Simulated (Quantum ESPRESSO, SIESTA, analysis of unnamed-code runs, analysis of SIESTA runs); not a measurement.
# Where Ge_Al puts its levels in AlAs (F-43m) (SIESTA), part 3 of 3

Question: at which Fermi levels does Ge_Al in AlAs (F-43m) change its charge? Model: a cell of 54 host atoms with 1 Al taken out and 1 Ge put in.

SIESTA 5.4.2; SIESTA numerical-orbital DFT, PBEsol, DZP basis, PseudoDojo 0.4.1 potentials converted to PSML; charged supercells in a uniform background, point-charge correction with alignment at far sites.

So far. Step 2 (Band edges): The gap at this level is 1.52 eV.

## 3. Relaxing each charge state (continued)

Level of this step: SIESTA numerical-orbital DFT, PBEsol, DZP basis, PseudoDojo 0.4.1 potentials converted to PSML; relaxation of all atoms of a defect supercell (SIESTA).

The states that were run, at 2×2×2 shifted by half a step, on 1 MPI rank of Arm Neoverse V1, shared host:

```
charge  moment (μB)    outcome  structures computed  largest displacement of a host atom from its site (Å)  lowest empty less highest filled level (eV)
    +1            0  converged                    6                                                   0.06                                         1.19
    −1            0  converged                    6                                                   0.17                                         0.16
     0            1  converged                    6                                                   0.12                                        -0.28
```

At charge 0 filled and empty levels, counted over both spins and all k-points, touch or overlap: the last carrier shares a level or a band, or the held moment keeps an electron of one spin above an empty level of the other.

Against the host's sites the lattice moves most at charge −1 (0.17 Å); the smallest move among the states is 0.06 Å.

## 4. Corrections and levels

A charged cell interacts with its images and the background. The point-charge term, screened by the static dielectric constant, takes that out, and the potential far from the defect is aligned with the host's. Chemical potentials: Al (fcc), As (grey arsenic (A7)) and Ge (diamond), run alike.

By state, in eV; the first energy still holds the atoms taken out or put in:

```
charge  moment (μB)  energy over the host, electrons at the valence top  point-charge term  potential shift at far sites  its spread  correction
    −1            0                                            -2360.05              0.153                         0.027       0.015       0.127
     0            1                                            -2361.59              0.000                             -           -       0.000
    +1            0                                            -2363.03              0.153                         0.000       0.014       0.153
```

Potentials at atomic sites for charge −1, some of the atoms; distances and the model charge refer to the site on which the defect was built:

```
atom  distance from that site (Å)  potential less the host's (eV)  point-charge model (eV)
As36                        2.570                           0.066                    0.151
Al47                        4.029                           0.024                    0.009
Al17                        4.041                           0.001                    0.009
 Al5                        4.055                           0.025                    0.008
As12                        4.718                          -0.026                   -0.022
 As4                        4.727                          -0.018                   -0.023
Al43                        5.694                          -0.053                   -0.051
As20                        6.195                           0.004                   -0.043
Al37                        6.966                          -0.003                   -0.052
Al49                        6.974                          -0.024                   -0.052
As44                        7.399                          -0.053                   -0.063
```

Over the charge states the far sites scatter by a standard deviation of up to 0.01 eV about the model once its mean shift is taken off, which is the uncertainty of the alignment.

Limit set by the element alone; other compounds of these elements are not counted. Chemical potentials from the elements' reference states: Al 0.00 eV, As -1.01 eV, Ge 0.00 eV. Formation energy by charge state (Al-rich; gap 1.52 eV):

```
charge  at valence top (eV)  at conduction bottom (eV)  correction included (eV)
    +1                 0.67                       2.19                      0.15
     0                 1.96                       1.96                      0.00
    −1                 3.63                       2.11                      0.13
```

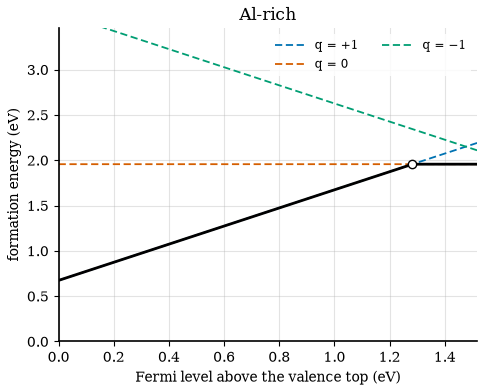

Formation energy against Fermi level; the thick line follows the lowest charge state and circles mark the transition levels.

Limit set by the element alone; other compounds of these elements are not counted. Chemical potentials from the elements' reference states: As 0.00 eV, Al -1.01 eV, Ge 0.00 eV. Formation energy by charge state (As-rich; gap 1.52 eV):

```
charge  at valence top (eV)  at conduction bottom (eV)  correction included (eV)
    +1                -0.33                       1.18                      0.15
     0                 0.95                       0.95                      0.00
    −1                 2.62                       1.10                      0.13
```

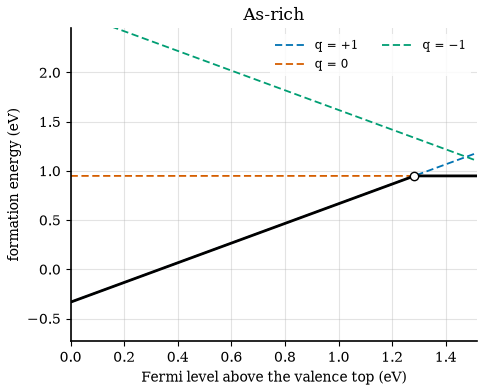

Formation energy against Fermi level; the thick line follows the lowest charge state and circles mark the transition levels.

So at this level: (+1/0) at 1.28 eV (1.44 without the correction) and (0/−1) at 1.67 eV (1.54 without the correction), in a gap of 1.52 eV. (0/−1) lies outside the gap, so the charge beyond is not the lowest at any Fermi level in the gap, within the error of the correction. Before or after the correction (+1/0) lies near a band edge or past it: the carrier may then sit in a band, where the correction doesn't apply, so this need not be the level of a bound state.

The charge transition levels (eV, zero at the valence-band top of the host):

```
       conduction bottom  valence top
Ge_Al               1.52         0.00
```

```
        level  energy (eV)
Ge_Al  (+1/0)         1.28
Ge_Al  (0/−1)         1.67
```

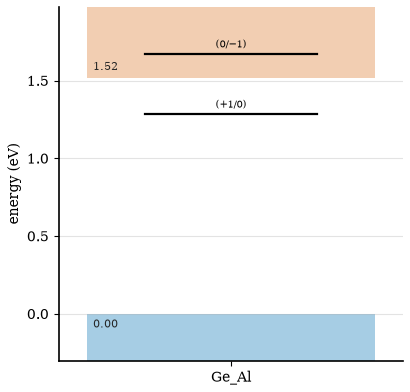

Charge transition levels. Shaded: valence and conduction bands.

## 5. Outcome

| Quantity | Value |
| --- | --- |
| gap of the host (SIESTA, PBEsol) | 1.52 eV |
| level (plus 1/0), SIESTA, PBEsol, DZP, 2×2×2 | 1.28 eV above the valence top, near a band edge before or after the correction |

**Reading.** At the level trusted most (SIESTA, PBEsol, DZP, 2×2×2) the charge changes at 1.28 eV (+1/0) above the valence top, in a gap of 1.52 eV. Without the point-charge correction (+1/0) would lie near a band edge or past it, so the depth rests on a correction that holds for a bound carrier alone. At charge 0, 64 % of the majority spin on the atoms lies within 4 Å of the centre, against 15 % for an even spread over the atoms of the kind that holds most of it, so that carrier is bound. Of the charges placed (−1, 0 and +1), the lowest changes at 1.28 eV (+1/0) above the valence top, in a gap of 1.52 eV. (0/−1) reaches a band edge before or after the correction; the carrier may then sit in a band, where the point-charge correction doesn't apply and the value depends on how these k-points fill the band, which is not corrected here. The formation energy turns negative for some Fermi levels (As-rich), which would push the Fermi level away from there. Only the charges −1, 0 and +1 were placed; others may be stable too. Compounds of Ge with the host's elements are not counted; they lower the chemical potential of the dopant and raise these formation energies. Limits: PBEsol makes the gap too small and tends to spread out bound carriers.

[Logs are printed without paths, hosts, clocks, repeated set-up lines and the standing remarks that a program may print on its own settings, such as how far it seeks lower states.]

[Hosts, paths, dates, database ids (printed as entryN), source tags and the programs' standing remarks are cut or masked in the printed files.]

[For some hosts the program warned that the k-mesh of the response run may be too coarse for force constants and the static dielectric constant; such warnings are not shown here.]

[Charge tables in the logs are Mulliken or Hirshfeld populations, whose sizes and signs can differ; where basis functions stand at a vacancy, SIESTA counts their charge against the missing atom's valence.]

[In relaxation paths of CP2K, step 0 can be the structure after the first move, since the trajectory file begins there, and the last row can be the final structure solved once more.]

[This study's Quantum ESPRESSO runs used version 7.5.]
